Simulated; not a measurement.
# CrClO: crystal structure

CrClO, orthorhombic, space group Pmmn (No. 59); a = 3.161 Å, b = 3.833 Å and c = 8.112 Å. This is the relaxed structure, by PBEsol.

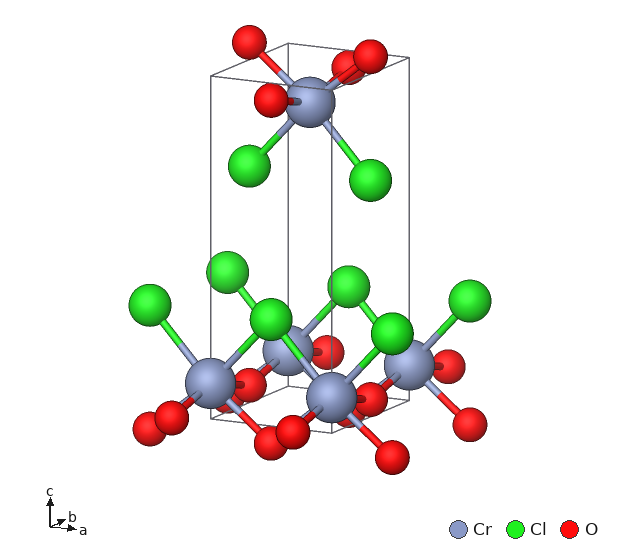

The frame is the conventional cell. Atoms beyond the cell are drawn where they complete the neighbours of those inside.

## Read from the plot

1. How many Cl or O atoms surround each Cr, and how far away?
2. And seen from Cl: to which atoms is it bound?

## Answers

1. Four O and two Cl, four at 1.96–2.01 Å and two at 2.31 Å.
2. To two Cr.

Run time: 2.9 min on 1 thread of Arm Neoverse V2, shared host (cell relaxation, PBEsol, spin-polarised, CrClO, 6 atoms, k-mesh 8×7×4, cutoff 420 eV).
